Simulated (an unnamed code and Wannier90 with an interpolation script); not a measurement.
# Density of states of CaTiO₃: LDA and G₀W₀

CaTiO₃ (space group I4/mcm, No. 140), a = 5.498 Å and c = 7.783 Å. LDA levels and G₀W₀ quasiparticle levels, both computed with the unnamed code and interpolated to a dense mesh through Wannier functions; each level is drawn as a Gaussian (σ = 0.21 eV), and only the bands next to the gap are shown, the empty ones as far up as the interpolation can be trusted.

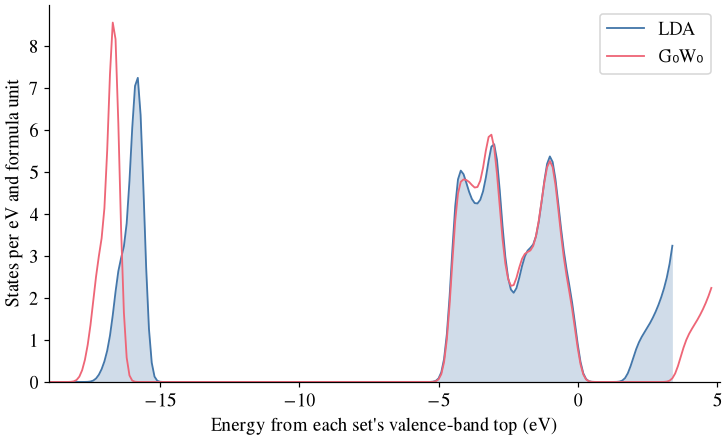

The quasiparticle correction widens the gap from 1.86 to 3.56 eV. Basis and mesh are finite, so the G₀W₀ gap isn't fully converged. It also depends on the LDA levels that it starts from.

Measured cost of this study's runs, whether or not they are used above (LDA, CaTiO3, 10 atoms), on shared hosts:

| program | run | k-mesh | cutoff | empty bands | screening cutoff | frequencies | hardware | wall time |
| --- | --- | --- | --- | --- | --- | --- | --- | --- |
| unnamed code | G0W0 | 4×4×4 | 420 eV | 490 | 150 eV | contour deformation | 8 threads of Arm Neoverse V2 | 16 min |

Each time is that of one step. Some steps read the files of earlier runs, which need not all be listed here.
